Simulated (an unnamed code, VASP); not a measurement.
# Cross-check of Te2Mo between VASP and the unnamed code

Wanted: the spread between two codes on one cell, functional and k mesh.

Main program and level: unnamed code; plane waves, with VASP 6.6.1 beside it; elastic constants at PBEsol and elastic constants at LDA.

The database entry behind the starting cell has ideal inner coordinates that were not refined, so it need not match the best structure at ambient conditions.

## Step 1: The structure

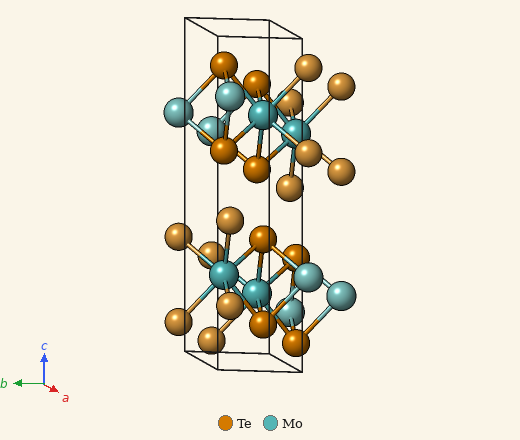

Start, viewed from a free direction; tellurium orange, molybdenum teal. 2×1×1 cells are drawn. Some periodic images of atoms are drawn too.

Coordinates:

```xyz
6
Lattice="3.5031 0.0000 0.0000 -1.7516 3.0338 0.0000 0.0000 0.0000 14.1335" Properties=species:S:1:pos:R:3 pbc="T T T"
Te    1.7516    1.0113    5.3386
Te    0.0000    2.0225   12.4053
Te    1.7516    1.0113    1.7281
Te    0.0000    2.0225    8.7948
Mo    1.7516    1.0113   10.6001
Mo    0.0000    2.0225    3.5334
```

## Step 2: VASP: elastic constants, PBEsol

Elastic constants are differences of stresses under small strains, so they test the stress and the mesh.

Lines of VASP's logs that name or quote its potential files are left out.

Contents of INCAR:

```
SYSTEM = Te2Mo
PREC = Accurate
ENCUT = 650
EDIFF = 1E-07
NELM = 100
ISMEAR = 0
SIGMA = 0.03
LREAL = .FALSE.
ALGO = Normal
GGA = PS
NBANDS = 32
LORBIT = 11
LWAVE = .FALSE.
LCHARG = .FALSE.
KPAR = 4
IBRION = 6
NFREE = 2
POTIM = 0.015
ISIF = 3
NSW = 1
```

Contents of POSCAR:

```
Te2Mo
1.0
    3.5031412707      0.0000000000      0.0000000000
   -1.7515706353      3.0338093335      0.0000000000
    0.0000000000      0.0000000000     14.1334541328
Te Mo
4 2
Direct
    0.6666666667      0.3333333333      0.3777290623
    0.3333333333      0.6666666667      0.8777290623
    0.6666666667      0.3333333333      0.1222709377
    0.3333333333      0.6666666667      0.6222709377
    0.6666666667      0.3333333333      0.7500000000
    0.3333333333      0.6666666667      0.2500000000
```

Contents of KPOINTS:

```
Automatic mesh
0
Gamma
8 8 2
0 0 0
```

PAW data sets: Te and Mo_sv (PBE family, release 64).

On the command line:

```sh
> mpirun -np 4 vasp_std
```

Numbers of over 12 decimals in the logs are rounded to 6 here.

The program printed:

```text
[banner, memory and clock lines left out]
running    4 mpi-ranks, on    1 nodes
 distrk:  each k-point on    1 cores,    4 groups
 distr:  one band on    1 cores,    1 groups

 POSCAR found type information on POSCAR TeMo
 POSCAR found :  2 types and       6 ions
|                                                                             |
|               ----> ADVICE to this user running VASP <----                  |
|                                                                             |
|     You enforced a specific xc type in the INCAR file but a different       |
|     [... a line on the potential file left out ...]
|     I HOPE YOU KNOW WHAT YOU ARE DOING!                                     |
|                                                                             |

 LDA part: xc-table for (Slater+PW92), standard interpolation
 POSCAR, INCAR and KPOINTS ok, starting setup
 FFT: planning ... GRIDC
 FFT: planning ... GRID_SOFT
 FFT: planning ... GRID
 WAVECAR not read
 entering main loop
       N       E                     dE             d eps       ncg     rms          rms(c)
DAV:   1     0.458562257668E+03    0.45856E+03   -0.30259E+04  1448   0.174E+03
DAV:   2    -0.142387367052E+02   -0.47280E+03   -0.46248E+03  1600   0.368E+02
DAV:   3    -0.401754043248E+02   -0.25937E+02   -0.25370E+02  1608   0.721E+01
DAV:   4    -0.408511210046E+02   -0.67572E+00   -0.67303E+00  1552   0.116E+01
DAV:   5    -0.408704977843E+02   -0.19377E-01   -0.19368E-01  1736   0.199E+00    0.232E+01
DAV:   6    -0.399291939130E+02    0.94130E+00   -0.87415E+00  1464   0.150E+01    0.892E+00
DAV:   7    -0.398333718102E+02    0.95822E-01   -0.78713E+00  1400   0.117E+01    0.646E+00
DAV:   8    -0.393941829471E+02    0.43919E+00   -0.16207E+00  1544   0.597E+00    0.312E+00
DAV:   9    -0.393927672229E+02    0.14157E-02   -0.24588E-01  1656   0.224E+00    0.123E+00
DAV:  10    -0.393856085761E+02    0.71586E-02   -0.46090E-02  1512   0.114E+00    0.308E-01
DAV:  11    -0.393857961329E+02   -0.18756E-03   -0.25881E-03  1616   0.254E-01    0.241E-01
DAV:  12    -0.393857220233E+02    0.74110E-04   -0.27088E-04  1536   0.805E-02    0.159E-01
DAV:  13    -0.393856840160E+02    0.38007E-04   -0.12393E-04  1600   0.586E-02    0.721E-02
DAV:  14    -0.393856834710E+02    0.54502E-06   -0.80171E-06  1600   0.117E-02    0.515E-02
DAV:  15    -0.393856821831E+02    0.12879E-05   -0.16344E-06  1536   0.664E-03    0.260E-02
DAV:  16    -0.393856811874E+02    0.99565E-06   -0.17546E-06  1512   0.612E-03    0.130E-02
DAV:  17    -0.393856809651E+02    0.22230E-06   -0.44066E-07  1256   0.295E-03    0.181E-03
DAV:  18    -0.393856809303E+02    0.34835E-07   -0.72034E-08   824   0.130E-03
   1 F= -.39385681E+02 E0= -.39385681E+02  d E =-.291312E-48
[... from here on, the cycles between the ionic steps are left out ...]
   2 F= -.39362625E+02 E0= -.39362625E+02  d E =-.219801E-28
  13 F= -.39375475E+02 E0= -.39375475E+02  d E =-.967484E-49
  14 F= -.39384914E+02 E0= -.39384914E+02  d E =-.442689E-50
  15 F= -.39384914E+02 E0= -.39384914E+02  d E =-.623839E-49
  16 F= -.39384262E+02 E0= -.39384262E+02  d E =-.568790E-49
  17 F= -.39384319E+02 E0= -.39384319E+02  d E =-.281196E-50
  18 F= -.39384078E+02 E0= -.39384078E+02  d E =-.158410E-47
  19 F= -.39384078E+02 E0= -.39384078E+02  d E =-.413326E-50
  20 F= -.39383264E+02 E0= -.39383264E+02  d E =-.661661E-49
 Finite differences progress:
  Degree of freedom:  10/ 10
  Displacement:        1/  2
  Total:              19/ 20
 bond charge predicted
       N       E                     dE             d eps       ncg     rms          rms(c)
DAV:   1    -0.393664847189E+02    0.16779E-01   -0.64170E+00  1280   0.162E+01    0.519E-01
DAV:   2    -0.393835579495E+02   -0.17073E-01   -0.18019E-01  1496   0.248E+00    0.139E-01
DAV:   3    -0.393832696491E+02    0.28830E-03   -0.23789E-03  1600   0.278E-01    0.109E-01
DAV:   4    -0.393832765411E+02   -0.68921E-05   -0.57486E-04  1552   0.114E-01    0.602E-02
DAV:   5    -0.393832636830E+02    0.12858E-04   -0.57385E-05  1624   0.422E-02    0.383E-02
DAV:   6    -0.393832637067E+02   -0.23705E-07   -0.12184E-05  1616   0.208E-02    0.243E-02
DAV:   7    -0.393832639179E+02   -0.21121E-06   -0.45068E-06  1616   0.132E-02    0.904E-03
DAV:   8    -0.393832638411E+02    0.76802E-07   -0.42423E-07  1312   0.463E-03
  21 F= -.39383264E+02 E0= -.39383264E+02  d E =-.429136E-48
 Finite differences progress:
  Degree of freedom:  10/ 10
  Displacement:        2/  2
  Total:              20/ 20
```

From OUTCAR (step 2):

```text
ion  position               nearest neighbor table
   1  0.667  0.333  0.378-   6 2.71   6 2.71   6 2.71   3 3.61
   2  0.333  0.667  0.878-   5 2.71   5 2.71   5 2.71   4 3.61
   3  0.667  0.333  0.122-   6 2.71   6 2.71   6 2.71   1 3.61
   4  0.333  0.667  0.622-   5 2.71   5 2.71   5 2.71   2 3.61
   5  0.667  0.333  0.750-   2 2.71   4 2.71   2 2.71   4 2.71   2 2.71   4 2.71
   6  0.333  0.667  0.250-   1 2.71   3 2.71   1 2.71   3 2.71   1 2.71   3 2.71

  LATTYP: Found a hexagonal cell.
 ALAT       =     3.5031412707
 C/A-ratio  =     4.0345087568

 Subroutine GETGRP returns: Found 24 space group operations
 (whereof 12 operations were pure point group operations)

The static configuration has the point symmetry D_3d.
 The point group associated with its full space group is D_6h.

 Found     20 irreducible k-points:

   k-points           NKPTS =     20   k-points in BZ     NKDIM =     20   number of bands    NBANDS=     32

   dimension x,y,z NGX =    30 NGY =   30 NGZ =  120
   dimension x,y,z NGXF=    60 NGYF=   60 NGZF=  240

   ENCUT  =  650.0 eV  47.77 Ry    6.91 a.u.   7.28  7.28 29.38*2*pi/ulx,y,z

   NELECT =      52.0000    total number of electrons

 k-points in reciprocal lattice and weights: Automatic mesh
   0.00000000  0.00000000  0.00000000       0.008
   0.12500000  0.00000000  0.00000000       0.047
   0.25000000  0.00000000  0.00000000       0.047
   0.37500000  0.00000000  0.00000000       0.047
   0.50000000  0.00000000  0.00000000       0.023
   0.12500000  0.12500000  0.00000000       0.047
   0.25000000  0.12500000  0.00000000       0.094
   0.37500000  0.12500000  0.00000000       0.094
   0.25000000  0.25000000  0.00000000       0.047
[...]
0.25000000  0.25000000  0.50000000       0.047
   0.37500000  0.25000000  0.50000000       0.047

 average (electrostatic) potential at core
       1 -86.0674       2 -86.0797       3 -86.0717       4 -86.0598       5 -73.3224
       6 -73.3222

 E-fermi :   8.2152

 k-point     1 :       0.0000    0.0000    0.0000
  band No.  band energies     occupation
    ...
     22       6.9391      2.00000
     23       6.9682      2.00000
     24       6.9682      2.00000
     25       7.5047      2.00000
     26       7.9116      2.00000
     27      10.9474      0.00000
     28      10.9474      0.00000
     29      11.0611      0.00000
     30      11.0611      0.00000
     31      11.1941      0.00000
    ...

 k-point     2 :       0.1250    0.0000    0.0000
  band No.  band energies     occupation
    ...
     22       6.6974      2.00000
     23       6.8737      2.00000
     24       6.9241      2.00000
     25       7.6892      2.00000
     26       7.8000      2.00000
     27      10.2404      0.00000
     28      10.3226      0.00000
     29      10.3391      0.00000
     30      10.4079      0.00000
     31      10.7045      0.00000
    ...

 k-point     3 :       0.2500    0.0000    0.0000
  band No.  band energies     occupation
    ...
     22       6.7778      2.00000
     23       6.8438      2.00000
     24       6.8484      2.00000
     25       7.0478      2.00000
     26       7.1251      2.00000
     27       9.1394      0.00000
     28       9.7133      0.00000
     29       9.9022      0.00000
     30       9.9116      0.00000
     31      10.1803      0.00000
    ...

 Eigenvectors and eigenvalues of the dynamical matrix
 ----------------------------------------------------

   1 f  =    8.736050 THz    54.890222 2PiTHz  291.403265 cm-1    36.129384 meV
             X         Y         Z           dx          dy          dz
      1.751571  1.011270  5.338616     0.000000    0.000000   -0.260015
     -0.000000  2.022540 12.405343     0.000000    0.000000    0.260015
      1.751571  1.011270  1.728111     0.000000    0.000000   -0.260015
     -0.000000  2.022540  8.794838     0.000000    0.000000    0.260015
      1.751571  1.011270 10.600091     0.000000    0.000000   -0.603973
     -0.000000  2.022540  3.533364    -0.000000   -0.000000    0.603973

   2 f  =    8.585033 THz    53.941355 2PiTHz  286.365888 cm-1    35.504829 meV
             X         Y         Z           dx          dy          dz
      1.751571  1.011270  5.338616     0.000000   -0.000000    0.261343
     -0.000000  2.022540 12.405343     0.000000   -0.000000    0.261343
      1.751571  1.011270  1.728111     0.000000   -0.000000    0.261343
     -0.000000  2.022540  8.794838     0.000000   -0.000000    0.261343
      1.751571  1.011270 10.600091     0.000000   -0.000000   -0.602827
     -0.000000  2.022540  3.533364    -0.000000    0.000000   -0.602827

   3 f  =    7.053980 THz    44.321464 2PiTHz  235.295446 cm-1    29.172904 meV
             X         Y         Z           dx          dy          dz
      1.751571  1.011270  5.338616    -0.131132   -0.224123    0.000000
     -0.000000  2.022540 12.405343     0.131132    0.224123    0.000000
      1.751571  1.011270  1.728111    -0.131132   -0.224123   -0.000000
     -0.000000  2.022540  8.794838     0.131132    0.224123   -0.000000
      1.751571  1.011270 10.600091    -0.305159   -0.521560   -0.000000
     -0.000000  2.022540  3.533364     0.305159    0.521560    0.000000

   4 f  =    7.053980 THz    44.321464 2PiTHz  235.295446 cm-1    29.172904 meV
             X         Y         Z           dx          dy          dz
      1.751571  1.011270  5.338616    -0.224123    0.131132    0.000000
     -0.000000  2.022540 12.405343     0.224123   -0.131132    0.000000
      1.751571  1.011270  1.728111    -0.224123    0.131132   -0.000000
     -0.000000  2.022540  8.794838     0.224123   -0.131132   -0.000000
      1.751571  1.011270 10.600091    -0.521560    0.305159   -0.000000
     -0.000000  2.022540  3.533364     0.521560   -0.305159   -0.000000

   5 f  =    7.050350 THz    44.298656 2PiTHz  235.174364 cm-1    29.157892 meV
             X         Y         Z           dx          dy          dz
      1.751571  1.011270  5.338616     0.131929    0.225490    0.000000
     -0.000000  2.022540 12.405343     0.131929    0.225490    0.000000
      1.751571  1.011270  1.728111     0.131929    0.225490   -0.000000
     -0.000000  2.022540  8.794838     0.131929    0.225490   -0.000000
      1.751571  1.011270 10.600091    -0.304464   -0.520384    0.000000
     -0.000000  2.022540  3.533364    -0.304464   -0.520384   -0.000000

   6 f  =    7.050350 THz    44.298656 2PiTHz  235.174364 cm-1    29.157892 meV
             X         Y         Z           dx          dy          dz
      1.751571  1.011270  5.338616     0.225490   -0.131929    0.000000
     -0.000000  2.022540 12.405343     0.225490   -0.131929    0.000000
      1.751571  1.011270  1.728111     0.225490   -0.131929   -0.000000
     -0.000000  2.022540  8.794838     0.225490   -0.131929   -0.000000
      1.751571  1.011270 10.600091    -0.520384    0.304464    0.000000
     -0.000000  2.022540  3.533364    -0.520384    0.304464    0.000000

   7 f  =    5.190194 THz    32.610948 2PiTHz  173.126222 cm-1    21.464906 meV
             X         Y         Z           dx          dy          dz
      1.751571  1.011270  5.338616     0.000000   -0.000000   -0.500000
     -0.000000  2.022540 12.405343     0.000000   -0.000000   -0.500000
      1.751571  1.011270  1.728111     0.000000   -0.000000    0.500000
     -0.000000  2.022540  8.794838     0.000000   -0.000000    0.500000
      1.751571  1.011270 10.600091    -0.000000   -0.000000   -0.000000
     -0.000000  2.022540  3.533364     0.000000   -0.000000    0.000000

   8 f  =    5.143983 THz    32.320596 2PiTHz  171.584792 cm-1    21.273793 meV
             X         Y         Z           dx          dy          dz
      1.751571  1.011270  5.338616     0.000000   -0.000000    0.500000
     -0.000000  2.022540 12.405343    -0.000000    0.000000   -0.500000
      1.751571  1.011270  1.728111     0.000000   -0.000000   -0.500000
     -0.000000  2.022540  8.794838    -0.000000   -0.000000    0.500000
      1.751571  1.011270 10.600091     0.000000    0.000000   -0.000000
     -0.000000  2.022540  3.533364     0.000000   -0.000000   -0.000000

   9 f  =    3.548697 THz    22.297123 2PiTHz  118.371803 cm-1    14.676226 meV
             X         Y         Z           dx          dy          dz
      1.751571  1.011270  5.338616     0.252501    0.431559   -0.000000
     -0.000000  2.022540 12.405343     0.252501    0.431559    0.000000
      1.751571  1.011270  1.728111    -0.252501   -0.431559    0.000000
     -0.000000  2.022540  8.794838    -0.252501   -0.431559   -0.000000
      1.751571  1.011270 10.600091     0.000000    0.000000    0.000000
     -0.000000  2.022540  3.533364     0.000000   -0.000000   -0.000000

  10 f  =    3.548697 THz    22.297123 2PiTHz  118.371803 cm-1    14.676226 meV
             X         Y         Z           dx          dy          dz
      1.751571  1.011270  5.338616     0.431559   -0.252501   -0.000000
     -0.000000  2.022540 12.405343     0.431559   -0.252501    0.000000
      1.751571  1.011270  1.728111    -0.431559    0.252501    0.000000
     -0.000000  2.022540  8.794838    -0.431559    0.252501   -0.000000
      1.751571  1.011270 10.600091    -0.000000    0.000000    0.000000
     -0.000000  2.022540  3.533364     0.000000   -0.000000    0.000000

  11 f  =    3.504147 THz    22.017203 2PiTHz  116.885750 cm-1    14.491979 meV
             X         Y         Z           dx          dy          dz
      1.751571  1.011270  5.338616    -0.252506   -0.431556   -0.000000
     -0.000000  2.022540 12.405343     0.252506    0.431556    0.000000
      1.751571  1.011270  1.728111     0.252506    0.431556    0.000000
     -0.000000  2.022540  8.794838    -0.252506   -0.431556   -0.000000
      1.751571  1.011270 10.600091     0.000000    0.000000    0.000000
     -0.000000  2.022540  3.533364    -0.000000   -0.000000   -0.000000

  12 f  =    3.504147 THz    22.017203 2PiTHz  116.885750 cm-1    14.491979 meV
             X         Y         Z           dx          dy          dz
      1.751571  1.011270  5.338616     0.431556   -0.252506    0.000000
     -0.000000  2.022540 12.405343    -0.431556    0.252506    0.000000
      1.751571  1.011270  1.728111    -0.431556    0.252506   -0.000000
     -0.000000  2.022540  8.794838     0.431556   -0.252506   -0.000000
      1.751571  1.011270 10.600091     0.000000   -0.000000   -0.000000
     -0.000000  2.022540  3.533364    -0.000000    0.000000   -0.000000

  13 f  =    0.845834 THz     5.314529 2PiTHz   28.213969 cm-1     3.498085 meV
             X         Y         Z           dx          dy          dz
      1.751571  1.011270  5.338616     0.000000    0.000000    0.427074
     -0.000000  2.022540 12.405343    -0.000000   -0.000000   -0.427074
      1.751571  1.011270  1.728111     0.000000    0.000000    0.427074
     -0.000000  2.022540  8.794838    -0.000000   -0.000000   -0.427074
      1.751571  1.011270 10.600091    -0.000000   -0.000000   -0.367717
     -0.000000  2.022540  3.533364     0.000000    0.000000    0.367717
    [... 43 further lines ...]
      1.751571  1.011270 10.600091     0.307972   -0.204095    0.000000
     -0.000000  2.022540  3.533364     0.307972   -0.204095    0.000000

 ELASTIC MODULI CONTR FROM IONIC RELAXATION (kBar)
 Direction    XX          YY          ZZ          XY          YZ          ZX
 --------------------------------------------------------------------------------
 XX        -327.0990   -179.4134   -669.5675     -0.0000      0.0000      0.0000
 YY        -179.4134   -327.0990   -669.5675     -0.0000      0.0000     -0.0000
 ZZ        -669.5675   -669.5675  -1770.2261     -0.0000      0.0000     -0.0000
 XY          -0.0000     -0.0000     -0.0000    -73.8428      0.0000     -0.0000
 YZ           0.0000      0.0000      0.0000     -0.0000   -788.6023     -0.0000
 ZX           0.0000     -0.0000     -0.0000     -0.0000     -0.0000   -788.6029
 --------------------------------------------------------------------------------

 TOTAL ELASTIC MODULI (kBar)
 Direction    XX          YY          ZZ          XY          YZ          ZX
 --------------------------------------------------------------------------------
 XX        1281.7870    296.0506     74.9390      0.0000      0.0000      0.0000
 YY         296.0506   1281.7870     74.9390      0.0000      0.0000     -0.0000
 ZZ          74.9390     74.9390    286.0416      0.0000      0.0000     -0.0000
 XY           0.0000      0.0000      0.0000    492.8682      0.0000     -0.0000
 YZ           0.0000      0.0000      0.0000     -0.0000    179.2346      0.0000
 ZX           0.0000     -0.0000     -0.0000     -0.0000      0.0000    179.2340
 --------------------------------------------------------------------------------

 total charge
# of ion       s       p       d       tot
------------------------------------------
    1        1.386   1.973   0.065   3.424
    2        1.386   1.973   0.065   3.424
    3        1.386   1.973   0.065   3.424
    4        1.386   1.973   0.065   3.424
    5        2.258   6.148   4.002  12.409
    6        2.258   6.148   4.002  12.409
--------------------------------------------------
tot         10.061  20.187   8.264  38.512

[... 3 further parts left out ...]
```

CONTCAR:

```
Te2Mo
   1.00000000000000
     3.5031412707000000    0.0000000000000000    0.0000000000000000
    -1.7515706353000000    3.0338093334999998    0.0000000000000000
     0.0000000000000000    0.0000000000000000   14.1334541328000007
  Te              Mo
     4     2
Direct
     0.6666666667000030    0.3333333332999970    0.3777290622999985
     0.3333333332999970    0.6666666667000030    0.8777290622999985
     0.6666666667000030    0.3333333332999970    0.1222709377000015
     0.3333333332999970    0.6666666667000030    0.6222709377000015
     0.6666666667000029    0.3333333332999970    0.7489386883164542
     0.3333333332999970    0.6666666667000030    0.2500000000000000
```

(Continued in part 2 of 2.)

[Lines on the potential files, build, host, timing and source positions are cut from VASP's logs without a mark.]

[Logs are printed without paths, hosts, clocks, repeated set-up lines and the standing remarks that a program may print on its own settings, such as how far it seeks lower states.]

[Hosts, paths, dates, database ids (printed as entryN), source tags and the programs' standing remarks are cut or masked in the printed files.]
